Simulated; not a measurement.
# Single-point calculation, with input and output: W₃N (part 1 of 2)

System: W₃N (slab, 4 atoms in the cell).
Method: DFT PBEsol, scalar-relativistic, plane waves, PAW, PAW set soft_1, spin-polarised.

The structure derives from an entry of the Crystallography Open Database. Figures and captions count atoms from 1; the log counts them from 0 in places.

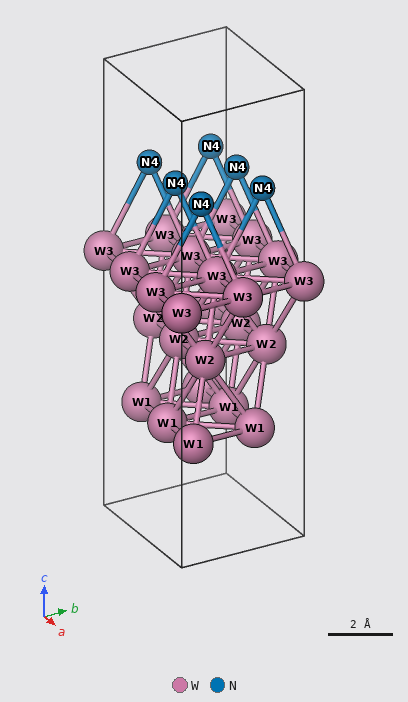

Fig. 1: The structure as given in the input (ball-and-stick view of the 3 × 2 repeat of the cell, with the vacuum cut short, seen slightly off an axis; atoms are numbered from 1 in the order of the input). An atom can appear more than once, as a periodic image.

The input
```yaml
crystal:
  lattice:
    - [2.8271924055, 0.0, 0.0]
    - [-1.4135962028, 2.4484204446, 0.0]
    - [0.0, 0.0, 21.6499986594]
  atoms:
    - { symbol: W, position: [0.6666666667, 0.3333333333, 0.1847575172] }
    - { symbol: W, position: [0.3333333333, 0.6666666667, 0.2921481657] }
    - { symbol: W, position: [0.0, 0.0, 0.3995380691] }
    - { symbol: "N", position: [0.4444444444, -0.4444444444, 0.5330253752], spin: 3.0 }
basis:
  ecutwfc: 420
kpoints:
  mp_grid: { grid: [12, 12, 1] }
hamiltonian:
  xc: pbesol
  pseudopotentials: { kind: paw, paw: { folder: soft_1 } }
scf:
  occupations: { method: gaussian, width: 0.1 }
output:
  forces: true
  eigenvalues: true
  populations: true
  write_density: true
  write_potential: true
  elf: true
  volumetric_format: npy
magnetization:
  spin_polarized: true
efield:
  axis: 3
  dipole_correction: true
  ramp_width: 0.04
```

Launch command:
```bash
dft run input.yaml --threads 1 --pin off --max-ram 3072MiB --backend cpu --events-out ev --progress --plain --runs-dir out
```

Output
```
Warning: [file] the record states the generating functional pbe (its physics header spells it `PBE`), which answers neither for hamiltonian.xc's functional nor for the pbesol family's — results may be inconsistent (PPs are generated against a specific XC)
Warning: [file] the record states the generating functional pbe (its physics header spells it `PBE`), which answers neither for hamiltonian.xc's functional nor for the pbesol family's — results may be inconsistent (PPs are generated against a specific XC)
Engine: dft, x86_64-unknown-linux-gnu
Pseudopotentials: kind: paw
Pseudopotential: W, paw, valence charge 14, recommended cutoff 420 eV (normal), [file]
Pseudopotential: N, paw, valence charge 5, recommended cutoff 420 eV (normal), [file]
Functional definition: PBEsol
  exchange = pbesol_x
  correlation = pbesol_c
Crystal: 4 atoms, lattice volume = 149.865 Å³
Basis set: ecut = 420 eV, 2965 PW (Γ), exchange–correlation on 40×40×300 points (8 copies of the dense FFT grid, shifted against one another)
Bands: 30, of which v1, the nominal top of the filled ones, is band 24 counted from 1 (23 counted from 0)
Symmetry: 2 space group operations
k-points: 43 of 144 (time reversal used)
Non-local potential: W, projectors of the file, l = 0: 3, l = 1: 2, l = 2: 2, l = 3: 1
Non-local potential: N, projectors of the file, l = 0: 2, l = 1: 2, l = 2: 1
PAW form: soft (Blöchl's): semilocal exchange-correlation on the pseudo side does not see the compensation charge
PAW frozen core: W, regenerated for the run's functional, and the local potential with it (the file was generated under x = pbe(κ = 0.804, μ = 0.2195149727645171), c = pbe(β = 0.06672455060314922))
PAW frozen core: N, regenerated for the run's functional, and the local potential with it (the file was generated under x = pbe(κ = 0.804, μ = 0.2195149727645171), c = pbe(β = 0.06672455060314922))
PAW one-centre angular grid: W, 590 points (default); XC on 64 Gauss nodes
PAW one-centre angular grid: N, 110 points (default); XC on 64 Gauss nodes
Initial density: superposition of atomic densities (neutral atoms: chi_scale 0, normalization atom)
Starting moments: Σ|m| = 3 μB on 1 of 4 sites
Initial wavefunctions: pseudopotential atomic-orbital guess
Functional: x = pbesol(κ = 0.804, μ = 0.12345679012345678), c = pbesol(β = 0.046)
SCF iter   1: F=—  HF=-31143.599263 eV  |F-HF|=—  |Δ(HF+E_count)|=         —  Δρ=2.11e-2 (↑2.11e-2 ↓1.88e-2)  dr2=1.53e1  dr2_m=3.41e-2  M=2.446 μB ∫|m|=2.871 μB  β_m=1.00  ethr=3.10e-3  p=0.000 e·Å  D=4.78e-7 V/Å  ΔV_dip=-0.00 eV  dr2_dipole=5.40e-2  V_vac-E_F(+/−)=7.46/7.46 eV  ⟨swp⟩=7.2  Hψ=12081  notcnv=0
Mixer restart at iter 1: flushing history
efield: sawtooth ramp at fractional position 0.8389 (placed from the atoms, in the widest stretch of the axis that holds none; the zero of the levels goes with the place), width 0.0400; the density the first Hamiltonian is built on has a dipole p = 0.000 e·Å; the dipole correction subtracts the counter field D = 4.78e-7 V/Å, which shifts the + side's vacuum level by -0.00 eV against the − side's; the planar-averaged density in the ramp window peaks in size at 3.2e-6 e/Å³
preconditioner: auto → LDOS  [metal: Δε(μ)=0.009 eV  Ē_g=5.418 eV  σ=0.100 eV  W_gap=0.05  n_scr=14 (ndim 8)  ℏωp=14.5 eV  f_vac=0.493  D(μ)=5.60/eV (n_scr^D=34)]
spin=Collinear: LDOS preconditioning applied to the charge; magnetization (m = ρ↑ − ρ↓) channel mixes plain (no charge-response kernel on spin).
SCF iter   2: F=—  HF=-31142.562259 eV  |F-HF|=—  |Δ(HF+E_count)|=    1.04e0  Δρ=1.30e-2 (↑1.30e-2 ↓1.23e-2)  dr2=5.34e0  dr2_m=4.66e-3  M=2.289 μB ∫|m|=2.839 μB  β_m=0.50  ethr=3.10e-3  p=-0.030 e·Å  D=-3.56e-2 V/Å  ΔV_dip=0.77 eV  dr2_dipole=1.19e-1  V_vac-E_F(+/−)=7.21/6.44 eV  ⟨swp⟩=2.3  Hψ=4500  notcnv=0  defer=110
density mixer auto → msr1: a metal under ldos (density of states about μ 2.22 of a free-electron gas's, 14 screened modes)
SCF iter   3: F=—  HF=-31142.006532 eV  |F-HF|=—  |Δ(HF+E_count)|=   5.56e-1  Δρ=5.44e-3 (↑5.15e-3 ↓5.44e-3)  dr2=5.35e-1  dr2_m=1.25e-2  M=2.095 μB ∫|m|=2.705 μB  β_m=0.65  ethr=3.10e-3  p=-0.071 e·Å  D=-8.57e-2 V/Å  ΔV_dip=1.86 eV  dr2_dipole=2.40e-1  V_vac-E_F(+/−)=6.88/5.02 eV  ⟨swp⟩=2.5  Hψ=4242  notcnv=0  defer=111
SCF iter   4: F=—  HF=-31142.015685 eV  |F-HF|=—  |Δ(HF+E_count)|=   9.15e-3  Δρ=2.64e-3 (↑2.59e-3 ↓2.64e-3)  dr2=6.30e-2  dr2_m=5.96e-3  M=2.305 μB ∫|m|=2.775 μB  β_m=0.64  ethr=1.14e-3  p=-0.062 e·Å  D=-7.44e-2 V/Å  ΔV_dip=1.61 eV  dr2_dipole=2.19e-2  V_vac-E_F(+/−)=6.84/5.23 eV  ⟨swp⟩=2.3  Hψ=3990  notcnv=0  defer=99
SCF iter   5: F=—  HF=-31142.020302 eV  |F-HF|=—  |Δ(HF+E_count)|=   4.62e-3  Δρ=1.76e-3 (↑1.76e-3 ↓1.67e-3)  dr2=9.76e-3  dr2_m=3.51e-3  M=2.412 μB ∫|m|=2.807 μB  β_m=0.82  ethr=1.34e-4  p=-0.059 e·Å  D=-7.17e-2 V/Å  ΔV_dip=1.55 eV  dr2_dipole=1.99e-4  V_vac-E_F(+/−)=6.77/5.22 eV  ⟨swp⟩=1.7  Hψ=3221  notcnv=0  defer=99
SCF iter   6: F=—  HF=-31142.020136 eV  |F-HF|=—  |Δ(HF+E_count)|=   1.66e-4  Δρ=7.20e-4 (↑7.02e-4 ↓7.20e-4)  dr2=3.07e-3  dr2_m=5.48e-4  M=2.466 μB ∫|m|=2.827 μB  β_m=0.89  ethr=2.08e-5  p=-0.058 e·Å  D=-6.97e-2 V/Å  ΔV_dip=1.51 eV  dr2_dipole=1.75e-4  V_vac-E_F(+/−)=6.72/5.21 eV  ⟨swp⟩=2.0  Hψ=3293  notcnv=0  defer=100
SCF iter   7: F=—  HF=-31142.020136 eV  |F-HF|=—  |Δ(HF+E_count)|=   6.85e-7  Δρ=1.82e-4 (↑1.75e-4 ↓1.82e-4)  dr2=6.08e-4  dr2_m=2.65e-5  M=2.506 μB ∫|m|=2.842 μB  β_m=0.86  ethr=6.53e-6  p=-0.057 e·Å  D=-6.91e-2 V/Å  ΔV_dip=1.50 eV  dr2_dipole=1.07e-4  V_vac-E_F(+/−)=6.68/5.19 eV  ⟨swp⟩=2.2  Hψ=3583  notcnv=0  defer=100
SCF iter   8: F=—  HF=-31142.020159 eV  |F-HF|=—  |Δ(HF+E_count)|=   2.25e-5  Δρ=1.11e-4 (↑1.11e-4 ↓9.11e-5)  dr2=8.08e-5  dr2_m=8.52e-6  M=2.520 μB ∫|m|=2.848 μB  β_m=0.82  ethr=1.29e-6  p=-0.057 e·Å  D=-6.88e-2 V/Å  ΔV_dip=1.49 eV  dr2_dipole=6.67e-7  V_vac-E_F(+/−)=6.67/5.18 eV  ⟨swp⟩=2.4  Hψ=4058  notcnv=0  defer=100
SCF iter   9: F=—  HF=-31142.020161 eV  |F-HF|=—  |Δ(HF+E_count)|=   1.91e-6  Δρ=5.55e-5 (↑3.03e-5 ↓5.55e-5)  dr2=1.65e-5  dr2_m=1.99e-6  M=2.523 μB ∫|m|=2.849 μB  β_m=0.79  ethr=1.72e-7  p=-0.057 e·Å  D=-6.88e-2 V/Å  ΔV_dip=1.49 eV  dr2_dipole=5.05e-6  V_vac-E_F(+/−)=6.67/5.18 eV  ⟨swp⟩=2.7  Hψ=4346  notcnv=0  defer=100
SCF iter  10: F=—  HF=-31142.020161 eV  |F-HF|=—  |Δ(HF+E_count)|=   2.49e-7  Δρ=2.24e-5 (↑1.42e-5 ↓2.24e-5)  dr2=5.42e-6  dr2_m=4.00e-7  M=2.522 μB ∫|m|=2.849 μB  β_m=0.90  ethr=3.50e-8  p=-0.057 e·Å  D=-6.89e-2 V/Å  ΔV_dip=1.49 eV  dr2_dipole=3.22e-6  V_vac-E_F(+/−)=6.67/5.18 eV  ⟨swp⟩=1.2  Hψ=2707  notcnv=0  defer=100
SCF iter  11: F=—  HF=-31142.020162 eV  |F-HF|=—  |Δ(HF+E_count)|=   9.05e-7  Δρ=1.25e-5 (↑1.15e-5 ↓1.25e-5)  dr2=5.66e-7  dr2_m=1.74e-7  M=2.523 μB ∫|m|=2.850 μB  β_m=0.95  ethr=1.15e-8  p=-0.057 e·Å  D=-6.90e-2 V/Å  ΔV_dip=1.49 eV  dr2_dipole=5.01e-8  V_vac-E_F(+/−)=6.67/5.18 eV  ⟨swp⟩=1.7  Hψ=2895  notcnv=0  defer=100
SCF iter  12: F=—  HF=-31142.020162 eV  |F-HF|=—  |Δ(HF+E_count)|=   6.23e-7  Δρ=3.54e-6 (↑3.54e-6 ↓3.14e-6)  dr2=3.91e-8  dr2_m=8.32e-9  M=2.525 μB ∫|m|=2.851 μB  β_m=0.90  ethr=1.20e-9  p=-0.057 e·Å  D=-6.90e-2 V/Å  ΔV_dip=1.49 eV  dr2_dipole=1.02e-8  V_vac-E_F(+/−)=6.67/5.18 eV  ⟨swp⟩=2.5  Hψ=4368  notcnv=0  defer=100
SCF iter  13: F=-31142.020162 eV  HF=-31142.020162 eV  |F-HF|=1.36e-8  |Δ(HF+E_count)|=   3.69e-8  Δρ=1.52e-6 (↑1.10e-6 ↓1.52e-6)  dr2=1.56e-8  dr2_m=1.53e-9  M=2.525 μB ∫|m|=2.851 μB  ethr=8.32e-11  p=-0.057 e·Å  D=-6.90e-2 V/Å  ΔV_dip=1.49 eV  dr2_dipole=8.71e-9  V_vac-E_F(+/−)=6.67/5.17 eV  ⟨swp⟩=13.6  Hψ=20909  notcnv=0
SCF 1 converged in 13 iterations: F = -31142.020162 eV  dr2 = 1.56e-8
  greatest PAW one-centre occupation: 0.999 electrons in one spin orbital (limit 2), on the W atom at site 1 (counted from 0), in its partial waves of l = 0
```

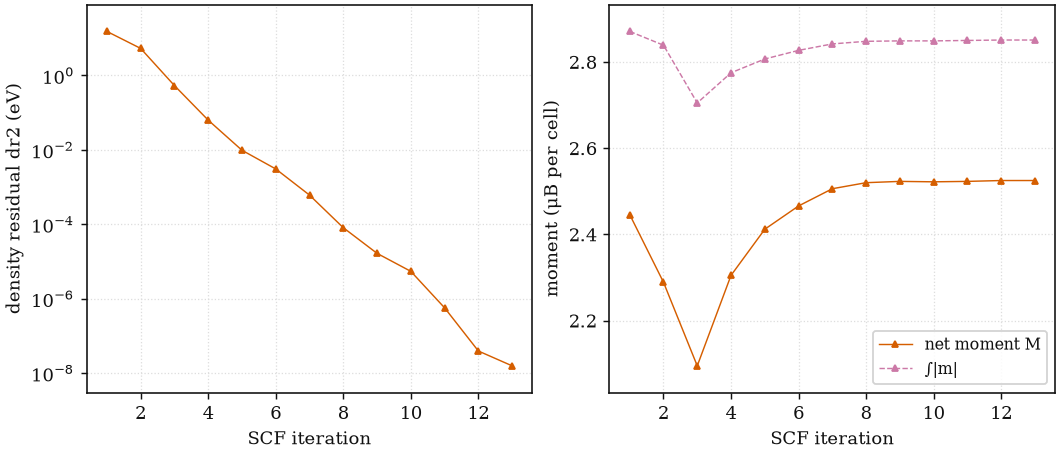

Fig. 2: Convergence of the self-consistent field: density residual dr2 and magnetic moment against the SCF iteration. The residual falls at every step. The net moment goes from 2.4 to 2.5 μB per cell.

```
WARN: The output density's exchange-correlation potential varies sharply where the density is thin. Do not read a vacuum level from v_tot or v_xc, or from such a field of the output density. On a cell that repeats whose density bears no net charge and no dipole along the vacuum's axis use v_es (v_loc + v_h of the components); under efield.dipole_correction with no amplitude use v_es + v_field, which holds any external_charges[].barrier, or the levels of the report's work_function block, which leave it out; under a non-zero efield.amplitude the vacuum is tilted and has no level; on a cell that repeats and bears such a dipole with no correction it is tilted too, and efield.dipole_correction with no amplitude gives each side of its ramp a level where efield: is served; in a cell that repeats whose density bears a net charge (total_charge, or a fill off its count) it is curved and has none; of a slab under crystal.periodic whose density bears no net charge use v_es, which has a level on each side, short of where the two are joined; of another it falls or rises all the way out and has none; of a slab beside external_charges read slab_vacuum_level instead, which it has where they leave it neutral. The grid or the basis barely resolves most such structure, and the values can differ between equally converged runs; as a rule a tighter scf.convergence.dr2_threshold does not remove it. Where the density itself ripples (under the LDA too) a higher basis.ecutwfc lessens it. The files hold the spikes' plane waves up to the density's cutoff. Files: v_tot_of_output_density and the like, and their columns of v_z.tsv (output.write_potential); v_xc_of_output_density and the like, and their columns of v_comp_z.tsv (output.write_potential_components). Measured: with its Gaussian average of σ = 0.25 Å subtracted twice, the exchange-correlation potential is over 0.1 eV at 73 of the grid points where the equally averaged density (valence and model cores) is under 1e-3 e/Å³, and 0.235 eV at the most among them, at an averaged density of 4.4e-8 e/Å³. The input density's (outcome.potential() and, of a run that writes arrays, v_tot and v_xc) is over 0.1 eV, so measured, at 13 points of its own thin density, 0.110 eV at the most. See output.write_potential in the manual, Limitations
SCF converged after 13 iterations
Magnetization: 2.5249 μB (24.7624 up, 22.2376 down)
Absolute magnetization: 2.8520 μB (∫|ρ↑−ρ↓|, with the PAW one-centre terms)
Spin contamination: 0.2871 ħ² per cell (⟨S²⟩ above its minimum at these occupations)
```

Run time: the PBEsol single point behind this (4 atoms in its input) took 66 s of wall time on one thread of Intel Xeon Platinum 8259CL (Skylake/Cascade Lake), with a peak memory of 0.59 GiB. The host was shared, and the program was a development build.
